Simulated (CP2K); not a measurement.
Si

The calculation's input:

```
&GLOBAL
  PROJECT si_relax
  RUN_TYPE GEO_OPT
  PRINT_LEVEL LOW
&END GLOBAL
&FORCE_EVAL
  METHOD QS
  STRESS_TENSOR ANALYTICAL
  &DFT
    BASIS_SET_FILE_NAME BASIS_MOLOPT_UZH
    POTENTIAL_FILE_NAME POTENTIAL_UZH
    &MGRID
      CUTOFF 450
      REL_CUTOFF 60
      NGRIDS 4
    &END MGRID
    &QS
      METHOD GPW
      EPS_DEFAULT 1.0E-10
      EXTRAPOLATION USE_PREV_P
    &END QS
    &KPOINTS
      SCHEME MONKHORST-PACK 8 8 8
      GAMMA_CENTERED T
    &END KPOINTS
    &SCF
      SCF_GUESS ATOMIC
      EPS_SCF 1.0E-6
      MAX_SCF 100
      ADDED_MOS 10
      CHOLESKY OFF
      EPS_EIGVAL 1.0E-7
      &DIAGONALIZATION ON
        ALGORITHM STANDARD
      &END DIAGONALIZATION
      &MIXING ON
        METHOD BROYDEN_MIXING
        ALPHA 0.4
        BETA 1.5
        NBUFFER 8
      &END MIXING
      &SMEAR ON
        METHOD FERMI_DIRAC
        ELECTRONIC_TEMPERATURE [K] 580.226
      &END SMEAR
    &END SCF
    &XC
      &XC_FUNCTIONAL PBE
      &END XC_FUNCTIONAL
    &END XC
    &PRINT
      &KPOINTS ON
      &END KPOINTS
      &MULLIKEN ON
        &EACH
          GEO_OPT 0
        &END EACH
        ADD_LAST NUMERIC
      &END MULLIKEN
      &MO ON
        ENERGIES T
        OCCUPATION_NUMBERS T
        &EACH
          QS_SCF 0
          GEO_OPT 0
        &END EACH
        ADD_LAST NUMERIC
      &END MO
      &LOWDIN ON
        &EACH
          GEO_OPT 0
        &END EACH
        ADD_LAST NUMERIC
      &END LOWDIN
      &HIRSHFELD ON
        SHAPE_FUNCTION DENSITY
        &EACH
          GEO_OPT 0
        &END EACH
        ADD_LAST NUMERIC
      &END HIRSHFELD
      &E_DENSITY_CUBE ON
        STRIDE 1
        &EACH
          GEO_OPT 0
        &END EACH
        ADD_LAST NUMERIC
      &END E_DENSITY_CUBE
      &V_HARTREE_CUBE ON
        STRIDE 1
        &EACH
          GEO_OPT 0
        &END EACH
        ADD_LAST NUMERIC
      &END V_HARTREE_CUBE
      &ELF_CUBE ON
        STRIDE 1
        &EACH
          GEO_OPT 0
        &END EACH
        ADD_LAST NUMERIC
      &END ELF_CUBE
    &END PRINT
  &END DFT
  &SUBSYS
    &CELL
      ABC 3.8492788627 3.9270191280 3.9270191281
      ALPHA_BETA_GAMMA 58.6945552680 60.6527223653 60.6527223647
      PERIODIC XYZ
    &END CELL
    &COORD
      Si  3.8492788627 2.3408992771 1.5916016854
      Si  5.7739182941 3.5113489156 2.3874025282
    &END COORD
    &KIND Si
      BASIS_SET TZVP-MOLOPT-PBE-GTH-q4
      POTENTIAL GTH-PBE-q4
    &END KIND
    &PRINT
      &ATOMIC_COORDINATES ON
      &END ATOMIC_COORDINATES
      &CELL ON
      &END CELL
      &SYMMETRY ON
      &END SYMMETRY
    &END PRINT
  &END SUBSYS
  &PRINT
    &FORCES ON
    &END FORCES
    &STRESS_TENSOR ON
    &END STRESS_TENSOR
  &END PRINT
&END FORCE_EVAL
&MOTION
  &GEO_OPT
    OPTIMIZER BFGS
    MAX_ITER 40
    MAX_FORCE [eV*angstrom^-1] 0.02
    RMS_FORCE [eV*angstrom^-1] 0.02
    MAX_DR 1.0E-2
    RMS_DR 1.0E-2
  &END GEO_OPT
  &PRINT
    &TRAJECTORY ON
    &END TRAJECTORY
    &CELL ON
    &END CELL
    &FORCES ON
    &END FORCES
    &STRESS ON
    &END STRESS
    &RESTART OFF
    &END RESTART
    &RESTART_HISTORY OFF
    &END RESTART_HISTORY
  &END PRINT
&END MOTION
```

Run with:

```sh
OMP_NUM_THREADS=1 cp2k.psmp -i si_relax.inp -o si_relax.out
```

Below, planes, directions and counts refer to the conventional cell (a = 3.85 Å, b = 3.85 Å, c = 5.66 Å, α = 90.00°, β = 90.00°, γ = 90.00°).

Space group I4₁/amd; a structure from a database of computed crystals, not necessarily the ambient phase; changed on purpose from its base cell (strain = 0.04); computed pressure about −2 GPa in this cell.

All numbers below come from Kohn-Sham DFT of a periodic cell, PBE, GTH-PBE with UZH-TZVP basis in CP2K 2026.2.

**Predict the valence pseudo-density and electron localisation function between the atoms.**

Si–Si (2.39 Å): the density is about 0.53 e/Å³ at the midpoint; the ELF peaks at about 0.95 between the atoms (localised, covalent bonding).

**Does the calculation give a band gap?**

It is gapped, with a Kohn–Sham gap of 0.58 eV on the k-point mesh (the band edges may lie off the mesh, which would make the gap smaller).

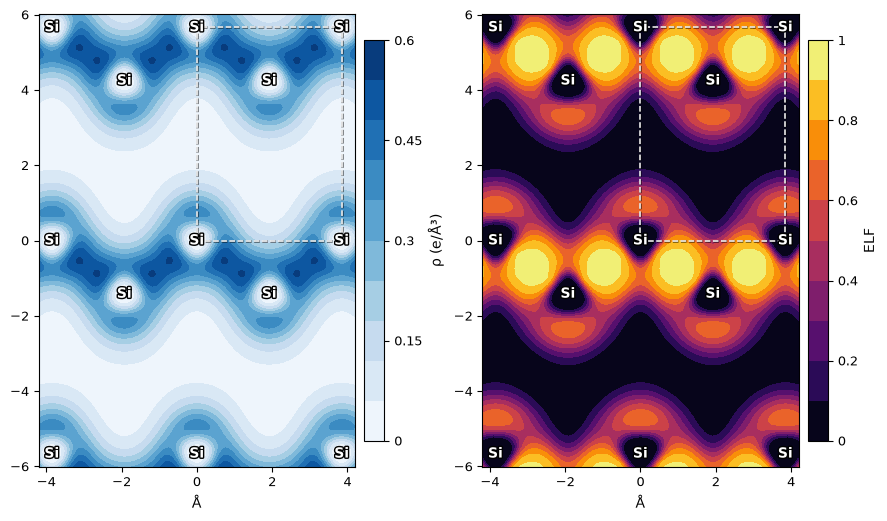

Computed valence pseudo-density and electron localisation function on the (100) plane of the conventional cell, in this order. 

The PBE relaxation behind this (2 atoms in its input) took 60 s of wall time on one thread of Arm Neoverse V2. The host was shared with other jobs.
